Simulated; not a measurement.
# S₂F₂: single points with varied inputs

How do the results and run time of S₂F₂ respond when the settings are drawn wide?

Program: an electronic-structure code, Gaussian basis. Level of theory: the settings change from run to run. These are calculated values, not measurements.

### 1 The molecule

The structure was relaxed beforehand with PBE0-D4 in a triple-zeta def2 set.

SMILES `FSSF`, 4 atoms, charge 0, spin multiplicity 1.

Atoms are counted from 1 here; the program's logs count them from 0.

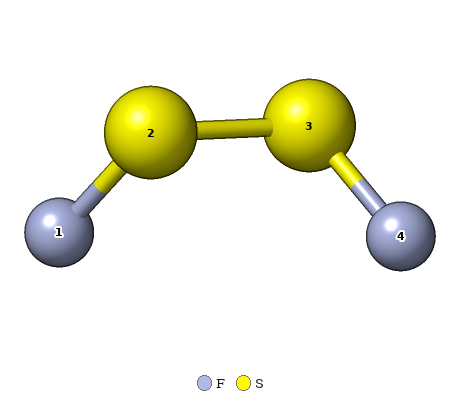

The geometry (fluorine light blue, sulfur yellow); atoms are numbered from 1 in the order of the file.

### 2 BHLYP/aug-pcseg-2

This run has charge +1, multiplicity 2, atoms shaken by 0.08 Å.

Contents of in.yaml:

```yaml
crystal:
  periodic: [false, false, false]
  atoms:
    - {symbol: F, position_ang: [-1.702686, -0.240728, -0.667598]}
    - {symbol: S, position_ang: [-0.493272, 0.746369, -0.529860]}
    - {symbol: S, position_ang: [1.016885, -0.269070, -0.295070]}
    - {symbol: F, position_ang: [1.161216, -0.226795, 1.331145]}
basis:
  gaussian: {orbitals: aug-pcseg-2}
total_charge: 1
magnetization: {spin_polarized: true, initial_magnetization: 1}
hamiltonian: {xc: {name: BHLYP}}
```

Command:

```sh
$ dft run in.yaml --threads 4 --pin off --events-out ev --progress --plain --max-ram 10444MiB
```

Standard output:

```text
Functional definition: BHLYP
  name "BHLYP"
  cite "Becke, J. Chem. Phys. 98, 1372 (1993) doi:10.1063/1.464304"
  cite "Becke, Phys. Rev. A 38, 3098 (1988) doi:10.1103/PhysRevA.38.3098"
  cite "Lee, Yang & Parr, Phys. Rev. B 37, 785 (1988) doi:10.1103/PhysRevB.37.785"
  parameter a = 0.5
  exchange = (1 - a)*b88_x + a*exact_x
  correlation = lyp_c
1150 factors; their error is unknown
mean field evaluation 1: about -27085.4846 eV, gradient 5.1e1 eV
mean field evaluation 2: about -27067.4299 eV, gradient 9.1e1 eV
mean field evaluation 4: about -27093.3171 eV, gradient 5.3e0 eV
mean field evaluation 8: about -27093.4301 eV, gradient 2.3e-1 eV
mean field evaluation 16: about -27093.7451 eV, gradient 6.0e-2 eV
mean field -27093.74519857 eV, -995.6767712474 hartree, gradient 1.9e-6 eV, S^2 0.771314; 2 other end points of the search recorded, 0 dependent functions left out
reference -27093.74536231 eV, -995.6767772645 hartree; 25, 24 occupied and 167, 168 virtual orbitals, 1150 factors
Total energy: -27093.74536231 eV, -995.6767772645 hartree
```

It took 11 s on 4 threads of Arm Neoverse V1, shared host; peak memory 0.79 GiB.

⟨S²⟩ 0.771.

### 3 PBEsol/def2-TZVPP

Options: charge +1, multiplicity 2, finite nuclei, a point charge of -1.00 e beside it, D4 dispersion, relativity set to none.

Contents of in.yaml:

```yaml
crystal:
  periodic: [false, false, false]
  atoms:
    - {symbol: F, position_ang: [-1.784062, -0.198740, -0.621120]}
    - {symbol: S, position_ang: [-0.467414, 0.764627, -0.631879]}
    - {symbol: S, position_ang: [1.044718, -0.276866, -0.185188]}
    - {symbol: F, position_ang: [1.206747, -0.289009, 1.438186]}
basis:
  gaussian: {orbitals: def2-TZVPP, nuclear_model: gaussian, point_charges: [{charge: -1.00, position_ang: [5.273, -0.263, -0.200]}]}
total_charge: 1
magnetization: {spin_polarized: true, initial_magnetization: 1}
hamiltonian: {xc: {name: PBEsol}, dispersion: d4, pseudopotentials: {relativity: none}}
output: {forces: true}
```

Same command.

Standard output, shortened:

```text
Functional definition: PBEsol
  name "PBEsol"
  cite "Perdew et al., Phys. Rev. Lett. 100, 136406 (2008) doi:10.1103/PhysRevLett.100.136406"
  cite "Perdew, Burke & Ernzerhof, Phys. Rev. Lett. 77, 3865 (1996) doi:10.1103/PhysRevLett.77.3865"
  parent pbesol
[...]
880 factors; their error is unknown
[...]
mean field -27035.68056834 eV, -993.5429354442 hartree, gradient 2.0e-5 eV, S^2 0.754454; 4 other end points of the search recorded, 0 dependent functions left out
[...]
reference -27035.68059411 eV, -993.5429363912 hartree; 25, 24 occupied and 121, 122 virtual orbitals, 880 factors
Total energy: -27035.70577844 eV, -993.5438618983 hartree
Atom 0 at    -1.784062    -0.198740    -0.621120 Å, force     0.499805     0.671278     0.735708 eV/Å
Atom 1 at    -0.467414     0.764627    -0.631879 Å, force    -1.872880    -0.012096    -1.352012 eV/Å
Atom 2 at     1.044718    -0.276866    -0.185188 Å, force     2.605649    -0.030087     1.839608 eV/Å
Atom 3 at     1.206747    -0.289009     1.438186 Å, force    -0.534851    -0.645773    -1.222255 eV/Å
Dipole moment:     0.495765     0.084761    -0.218595 e Å
```

Wall time 2.5 s (4 threads of Arm Neoverse V1, shared host).

Largest force 3.190 eV/Å, ⟨S²⟩ 0.754.

### 4 wB97M-V/6-31++G**

Set apart from the defaults: charge -1, multiplicity 2.

Contents of in.yaml:

```yaml
crystal:
  periodic: [false, false, false]
  atoms:
    - {symbol: F, position_ang: [-1.784062, -0.198740, -0.621120]}
    - {symbol: S, position_ang: [-0.467414, 0.764627, -0.631879]}
    - {symbol: S, position_ang: [1.044718, -0.276866, -0.185188]}
    - {symbol: F, position_ang: [1.206747, -0.289009, 1.438186]}
basis:
  gaussian: {orbitals: "6-31++G**"}
total_charge: -1
magnetization: {spin_polarized: true, initial_magnetization: 1}
hamiltonian: {xc: {name: wB97M-V}}
```

The command is unchanged.

Standard output, shortened:

```text
Functional definition: wB97M-V
  name "wB97M-V"
  cite "Mardirossian & Head-Gordon, J. Chem. Phys. 144, 214110 (2016) doi:10.1063/1.4952647"
  cite "Becke, J. Chem. Phys. 107, 8554 (1997) doi:10.1063/1.475007"
  cite "Vydrov & Van Voorhis, J. Chem. Phys. 133, 244103 (2010) doi:10.1063/1.3521275"
  # Of w^i u^j: cxij and so on, Table III.
[...]
  gx(w, u) = 1 - cx + cx01*u + cx10*w
  gss(w, u) = css00 + css04*u^4 + css10*w + css20*w^2 + css43*w^4*u^3
  gos(w, u) = cos00 + cos10*w + (cos20 + cos21*u)*w^2 + (cos60 + cos61*u)*w^6
[...]
      + integral(e_c_pw_mod_opposite_spin*gos(b97_w_opposite, b97_u_opposite)) + vv10(b, c)
694 factors; integrals over basis functions are off by at most 5.9e-4 eV
192 factors; integrals over basis functions are off by at most 1.3e-5 eV
[...]
mean field -27099.89149328 eV, -995.9026434120 hartree, gradient 2.5e-6 eV, S^2 0.757062; 8 other end points of the search recorded, 0 dependent functions left out
reference -27099.89153835 eV, -995.9026450682 hartree; 26, 25 occupied and 58, 59 virtual orbitals, 694 factors
Total energy: -27099.89153835 eV, -995.9026450682 hartree
```

It took 34 s on 4 threads of Arm Neoverse V1, shared host; peak memory 0.39 GiB.

⟨S²⟩ 0.757.

### 5 CAM-B3LYP/def2-TZVP

Set apart from the defaults: relativity set to none.

in.yaml, as its differences from that of step 4:

```diff
@@ -8,5 +8,4 @@
 basis:
-  gaussian: {orbitals: "6-31++G**"}
-total_charge: -1
-magnetization: {spin_polarized: true, initial_magnetization: 1}
-hamiltonian: {xc: {name: wB97M-V}}
+  gaussian: {orbitals: def2-TZVP}
+hamiltonian: {xc: {name: CAM-B3LYP}, pseudopotentials: {relativity: none}}
+output: {forces: true}
```

Same command.

Standard output, shortened:

```text
Functional definition: CAM-B3LYP
  name "CAM-B3LYP"
  cite "Yanai, Tew & Handy, Chem. Phys. Lett. 393, 51 (2004) doi:10.1016/j.cplett.2004.06.011"
  cite "Iikura, Tsuneda, Yanai & Hirao, J. Chem. Phys. 115, 3540 (2001) doi:10.1063/1.1383587"
  cite "Becke, Phys. Rev. A 38, 3098 (1988) doi:10.1103/PhysRevA.38.3098"
  cite "Lee, Yang & Parr, Phys. Rev. B 37, 785 (1988) doi:10.1103/PhysRevB.37.785"
  cite "Vosko, Wilk & Nusair, Can. J. Phys. 58, 1200 (1980) doi:10.1139/p80-159"
[...]
  # Exact exchange under (alpha + beta erf(omega r))/r, Becke's under what is left of 1/r.
[...]
854 factors; their error is unknown
144 factors; integrals over basis functions are off by at most 1.6e-5 eV
[...]
mean field -27106.27175707 eV, -996.1371137813 hartree, gradient 4.2e-5 eV, S^2 0.000000; 0 other end points of the search recorded, 0 dependent functions left out
[...]
reference -27106.27184624 eV, -996.1371170583 hartree; 25, 25 occupied and 111, 111 virtual orbitals, 854 factors
Total energy: -27106.27184624 eV, -996.1371170583 hartree
Atom 0 at    -1.784062    -0.198740    -0.621120 Å, force     0.022087    -0.042198     0.010468 eV/Å
Atom 1 at    -0.467414     0.764627    -0.631879 Å, force    -0.110970     0.157069    -0.004697 eV/Å
Atom 2 at     1.044718    -0.276866    -0.185188 Å, force     0.126241    -0.144166    -0.016917 eV/Å
Atom 3 at     1.206747    -0.289009     1.438186 Å, force    -0.037358     0.029296     0.011145 eV/Å
Dipole moment:     0.167621     0.141619    -0.237234 e Å
```

Wall time 1.2 s (4 threads of Arm Neoverse V1, shared host).

Largest force 0.192 eV/Å, dipole 1.55 D.

### 6 CCSD/x2c-TZVPPall

This run has multiplicity 3, finite nuclei.

in.yaml, as its differences from that of step 5:

```diff
@@ -8,4 +8,5 @@
 basis:
-  gaussian: {orbitals: def2-TZVP}
-hamiltonian: {xc: {name: CAM-B3LYP}, pseudopotentials: {relativity: none}}
-output: {forces: true}
+  gaussian: {orbitals: x2c-TZVPPall, nuclear_model: gaussian}
+magnetization: {spin_polarized: true, initial_magnetization: 2}
+hamiltonian: {xc: {name: HF}}
+correlation: {method: ccsd}
```

The command is unchanged.

Standard output, shortened:

```text
Functional definition: HF
  name "HF"
  cite "Fock, Z. Phys. 61, 126 (1930) doi:10.1007/BF01340294"
  parent pbe
[...]
938 factors; integrals over basis functions are off by at most 6.3e-4 eV
[...]
mean field -27107.72847436 eV, -996.1906471546 hartree, gradient 3.3e-6 eV, S^2 2.068520; 26 other end points of the search recorded, 0 dependent functions left out
determinant -27107.72847436 eV, -996.1906471546 hartree, with singles and doubles -27131.02502478 eV, -997.0467795916 hartree
determinant -27107.25582359 eV, -996.1732775589 hartree, with singles and doubles -27130.94675501 eV, -997.0439032304 hartree
determinant -27106.90084874 eV, -996.1602324738 hartree, with singles and doubles -27130.46937437 eV, -997.0263598155 hartree
determinant -27106.75736572 eV, -996.1549595702 hartree, with singles and doubles -27130.58431513 eV, -997.0305838103 hartree
[...]
determinant -27107.25582359 eV, -996.1732775589 hartree, with singles and doubles -27130.93647009 eV, -997.0435252666 hartree
determinant -27106.75736572 eV, -996.1549595702 hartree, with singles and doubles -27130.56517767 eV, -997.0298805217 hartree
determinant -27106.68528772 eV, -996.1523107527 hartree, with singles and doubles -27130.46745435 eV, -997.0262892562 hartree
determinant -27106.65465581 eV, -996.1511850507 hartree, with singles and doubles -27130.51915274 eV, -997.0281891368 hartree
12 core orbitals not correlated: weight in the atoms' cores, before any rotation towards them, 1.000 or more for the frozen orbitals, at most 0.000 for the correlated occupied ones
reference -27107.72847436 eV, -996.1906471546 hartree; 14, 12 occupied and 120, 122 virtual orbitals, 938 factors
second order -22.55362556 eV of doubles, -0.00000000 eV of singles
cycle   1  -23.29853605 eV  change    1.6e-6 eV  update   6.4e-6
Total energy: -27131.02701042 eV, -997.0468525622 hartree
Relativity: scalar
```

It took 4 min on 4 threads of Arm Neoverse V1, shared host; peak memory 2.4 GiB.

⟨S²⟩ 2.069, T1 0.028.

### 7 r2SCANh/def2-mTZVP

Set apart from the defaults: charge +1, multiplicity 2, a point charge of 1.00 e beside it, D4 dispersion, the search for lower states set to full.

Contents of in.yaml:

```yaml
crystal:
  periodic: [false, false, false]
  atoms:
    - {symbol: F, position_ang: [-1.784062, -0.198740, -0.621120]}
    - {symbol: S, position_ang: [-0.467414, 0.764627, -0.631879]}
    - {symbol: S, position_ang: [1.044718, -0.276866, -0.185188]}
    - {symbol: F, position_ang: [1.206747, -0.289009, 1.438186]}
basis:
  gaussian: {orbitals: def2-mTZVP, point_charges: [{charge: 1.00, position_ang: [4.492, 0.991, -0.982]}]}
total_charge: 1
magnetization: {spin_polarized: true, initial_magnetization: 1}
hamiltonian: {xc: {name: r2SCANh}, dispersion: d4}
scf: {lower_state_search: full}
output: {forces: true}
```

Launched as before.

Standard output, shortened:

```text
Functional definition: r2SCANh
  name "r2SCANh"
  cite "Bursch, Neugebauer, Ehlert & Grimme, J. Chem. Phys. 156, 134105 (2022) doi:10.1063/5.0086040"
  cite "Furness, Kaplan, Ning, Perdew & Sun, J. Phys. Chem. Lett. 11, 8208 (2020) doi:10.1021/acs.jpclett.0c02405"
  cite "Furness, Kaplan, Ning, Perdew & Sun, J. Phys. Chem. Lett. 11, 9248 (2020) doi:10.1021/acs.jpclett.0c03077"
  parent r2scan
[...]
680 factors; integrals over basis functions are off by at most 1.0e-3 eV
[...]
mean field -27087.65093371 eV, -995.4528111445 hartree, gradient 1.1e-5 eV, S^2 0.762998; 7 other end points of the search recorded, 0 dependent functions left out
[...]
reference -27087.65094092 eV, -995.4528114095 hartree; 25, 24 occupied and 57, 58 virtual orbitals, 680 factors
Total energy: -27087.67005982 eV, -995.4535140160 hartree
Atom 0 at    -1.784062    -0.198740    -0.621120 Å, force     1.016318     0.922073     0.669125 eV/Å
Atom 1 at    -0.467414     0.764627    -0.631879 Å, force    -3.303641     0.268076    -1.376027 eV/Å
Atom 2 at     1.044718    -0.276866    -0.185188 Å, force     2.168587    -0.818982     1.573129 eV/Å
Atom 3 at     1.206747    -0.289009     1.438186 Å, force    -0.488640    -0.519872    -0.777308 eV/Å
Dipole moment:    -0.144118     0.250638    -0.333311 e Å
```

It took 9 s on 4 threads of Arm Neoverse V1, shared host.

Largest force 3.589 eV/Å, ⟨S²⟩ 0.763.

### 8 revPBE0/def2-TZVP

This run has D4 dispersion.

Contents of in.yaml:

```yaml
crystal:
  periodic: [false, false, false]
  atoms:
    - {symbol: F, position_ang: [-1.784062, -0.198740, -0.621120]}
    - {symbol: S, position_ang: [-0.467414, 0.764627, -0.631879]}
    - {symbol: S, position_ang: [1.044718, -0.276866, -0.185188]}
    - {symbol: F, position_ang: [1.206747, -0.289009, 1.438186]}
basis:
  gaussian: {orbitals: def2-TZVP}
hamiltonian: {xc: {name: revPBE0}, dispersion: d4}
output: {forces: true}
```

The command is unchanged.

Standard output, shortened:

```text
Functional definition: revPBE0
  name "revPBE0"
  cite "Zhang & Yang, Phys. Rev. Lett. 80, 890 (1998) doi:10.1103/PhysRevLett.80.890"
  cite "Adamo & Barone, J. Chem. Phys. 110, 6158 (1999) doi:10.1063/1.478522"
  cite "Perdew, Burke & Ernzerhof, Phys. Rev. Lett. 77, 3865 (1996) doi:10.1103/PhysRevLett.77.3865"
[...]
854 factors; their error is unknown
[...]
mean field -27100.57410208 eV, -995.9277288225 hartree, gradient 3.6e-5 eV, S^2 0.000000; 0 other end points of the search recorded, 0 dependent functions left out
[...]
reference -27100.57412509 eV, -995.9277296681 hartree; 25, 25 occupied and 111, 111 virtual orbitals, 854 factors
Total energy: -27100.79962535 eV, -995.9360166500 hartree
Atom 0 at    -1.784062    -0.198740    -0.621120 Å, force    -0.100757    -0.071765     0.003146 eV/Å
Atom 1 at    -0.467414     0.764627    -0.631879 Å, force    -0.000315     0.139377    -0.034198 eV/Å
Atom 2 at     1.044718    -0.276866    -0.185188 Å, force     0.089552    -0.063983    -0.092099 eV/Å
Atom 3 at     1.206747    -0.289009     1.438186 Å, force     0.011520    -0.003630     0.123151 eV/Å
Dipole moment:     0.151370     0.127889    -0.214234 e Å
```

Run time: 1.1 s. Hardware: 4 threads of Arm Neoverse V1, shared host.

Largest force 0.144 eV/Å, dipole 1.40 D.

### 9 wB97M-V/aug-cc-pVDZ

Options: high accuracy, the search for lower states set to full.

in.yaml, as its differences from that of step 8:

```diff
@@ -8,4 +8,6 @@
 basis:
-  gaussian: {orbitals: def2-TZVP}
-hamiltonian: {xc: {name: revPBE0}, dispersion: d4}
+  gaussian: {orbitals: aug-cc-pVDZ}
+hamiltonian: {xc: {name: wB97M-V}}
+accuracy: high
+scf: {lower_state_search: full}
 output: {forces: true}
```

The command is unchanged.

Standard output, shortened:

```text
Functional definition: wB97M-V
  name "wB97M-V"
  cite "Mardirossian & Head-Gordon, J. Chem. Phys. 144, 214110 (2016) doi:10.1063/1.4952647"
  cite "Becke, J. Chem. Phys. 107, 8554 (1997) doi:10.1063/1.475007"
  cite "Vydrov & Van Voorhis, J. Chem. Phys. 133, 244103 (2010) doi:10.1063/1.3521275"
  # Of w^i u^j: cxij and so on, Table III.
[...]
  gx(w, u) = 1 - cx + cx01*u + cx10*w
  gss(w, u) = css00 + css04*u^4 + css10*w + css20*w^2 + css43*w^4*u^3
  gos(w, u) = cos00 + cos10*w + (cos20 + cos21*u)*w^2 + (cos60 + cos61*u)*w^6
[...]
      + integral(e_c_pw_mod_opposite_spin*gos(b97_w_opposite, b97_u_opposite)) + vv10(b, c)
2013 factors; integrals over basis functions are off by at most 4.0e-9 eV
421 factors; integrals over basis functions are off by at most 1.8e-9 eV
[...]
mean field -27102.03520301 eV, -995.9814232913 hartree, gradient 8.4e-8 eV, S^2 0.000000; 0 other end points of the search recorded, 0 dependent functions left out
[...]
reference -27102.03520850 eV, -995.9814234933 hartree; 25, 25 occupied and 75, 75 virtual orbitals, 2013 factors
Total energy: -27102.03520850 eV, -995.9814234933 hartree
Atom 0 at    -1.784062    -0.198740    -0.621120 Å, force    -1.049235    -0.901450     0.039244 eV/Å
Atom 1 at    -0.467414     0.764627    -0.631879 Å, force     0.080192     1.691376    -0.252381 eV/Å
Atom 2 at     1.044718    -0.276866    -0.185188 Å, force     0.924082    -0.842891    -1.168970 eV/Å
Atom 3 at     1.206747    -0.289009     1.438186 Å, force     0.044961     0.052964     1.382107 eV/Å
Dipole moment:     0.158752     0.134126    -0.224683 e Å
```

Wall time 22 s (4 threads of Arm Neoverse V1, shared host); peak memory 0.63 GiB.

Largest force 1.712 eV/Å, dipole 1.47 D.

### 10 wB97M-V/def2-TZVP

Set apart from the defaults: charge +1, multiplicity 2, restricted open-shell orbitals, atoms shaken by 0.08 Å.

Contents of in.yaml:

```yaml
crystal:
  periodic: [false, false, false]
  atoms:
    - {symbol: F, position_ang: [-1.677165, -0.356677, -0.633456]}
    - {symbol: S, position_ang: [-0.531949, 0.751316, -0.535416]}
    - {symbol: S, position_ang: [1.154376, -0.359111, -0.210104]}
    - {symbol: F, position_ang: [1.190351, -0.237659, 1.672104]}
basis:
  gaussian: {orbitals: def2-TZVP}
total_charge: 1
magnetization: {spin_polarized: false, initial_magnetization: 1}
hamiltonian: {xc: {name: wB97M-V}}
```

The command is unchanged.

Standard output, shortened:

```text
Functional definition: wB97M-V
  name "wB97M-V"
  cite "Mardirossian & Head-Gordon, J. Chem. Phys. 144, 214110 (2016) doi:10.1063/1.4952647"
  cite "Becke, J. Chem. Phys. 107, 8554 (1997) doi:10.1063/1.475007"
  cite "Vydrov & Van Voorhis, J. Chem. Phys. 133, 244103 (2010) doi:10.1063/1.3521275"
  # Of w^i u^j: cxij and so on, Table III.
[...]
  gx(w, u) = 1 - cx + cx01*u + cx10*w
  gss(w, u) = css00 + css04*u^4 + css10*w + css20*w^2 + css43*w^4*u^3
  gos(w, u) = cos00 + cos10*w + (cos20 + cos21*u)*w^2 + (cos60 + cos61*u)*w^6
[...]
      + integral(e_c_pw_mod_opposite_spin*gos(b97_w_opposite, b97_u_opposite)) + vv10(b, c)
840 factors; their error is unknown
144 factors; integrals over basis functions are off by at most 8.5e-6 eV
[...]
mean field -27092.88349479 eV, -995.6451042174 hartree, gradient 2.1e-5 eV, S^2 0.750000; 4 other end points of the search recorded, 0 dependent functions left out
reference -27092.88352489 eV, -995.6451053237 hartree; 25, 24 occupied and 111, 112 virtual orbitals, 840 factors
Total energy: -27092.88352489 eV, -995.6451053237 hartree
```

It took 18 s on 4 threads of Arm Neoverse V1, shared host; peak memory 0.6 GiB.

### 11 The runs in one table

| level | charge | multiplicity | geometry | functions | energy (eV) | time |
| --- | --- | --- | --- | --- | --- | --- |
| BHLYP/aug-pcseg-2 | 1 | 2 | shaken | 192 | -27093.745 | 11 s |
| PBEsol/def2-TZVPP | 1 | 2 | relaxed, point charge | 146 | -27035.706 | 2.5 s |
| wB97M-V/6-31++G** | -1 | 2 | relaxed | 84 | -27099.892 | 34 s |
| CAM-B3LYP/def2-TZVP | 0 | 1 | relaxed | 136 | -27106.272 | 1.2 s |
| CCSD/x2c-TZVPPall | 0 | 3 | relaxed | 146 | -27131.027 | 4 min |
| r2SCANh/def2-mTZVP | 1 | 2 | relaxed, point charge | 82 | -27087.670 | 9 s |
| revPBE0/def2-TZVP | 0 | 1 | relaxed | 136 | -27100.800 | 1.1 s |
| wB97M-V/aug-cc-pVDZ | 0 | 1 | relaxed | 100 | -27102.035 | 22 s |
| wB97M-V/def2-TZVP | 1 | 2 | shaken | 136 | -27092.884 | 18 s |

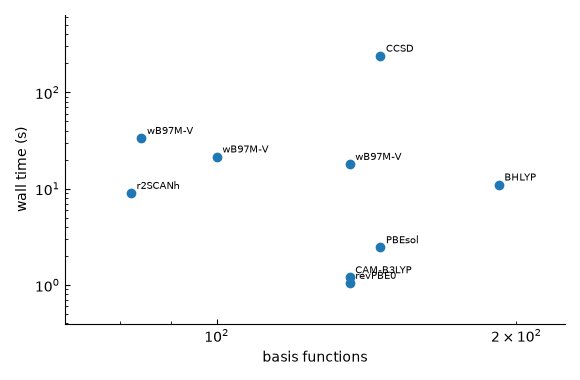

Wall time against the number of basis functions (shared host).

### 12 Results

| quantity | value |
| --- | --- |
| runs | 9 |
| quickest | revPBE0/def2-TZVP, 1.1 s |
| slowest | CCSD/x2c-TZVPPall, 4 min |
| spread of total energies, same state and geometry | 5.5 eV |
| dipole, same state and geometry | 1.40 to 1.55 D |

Run time spans a factor of 228, from revPBE0/def2-TZVP to CCSD/x2c-TZVPPall. The jobs differ in tasks and options as well as level. Total energies at one charge and spin differ by 5 eV between levels, so only differences within one level mean anything. At the PBE0-D4/def2-TZVP geometry and in the same state, runs without warnings or point charges leave forces up to 1.71 eV/Å (wB97M-V/aug-cc-pVDZ). At that geometry and state the dipole changes by 11 % between the lowest and highest value.
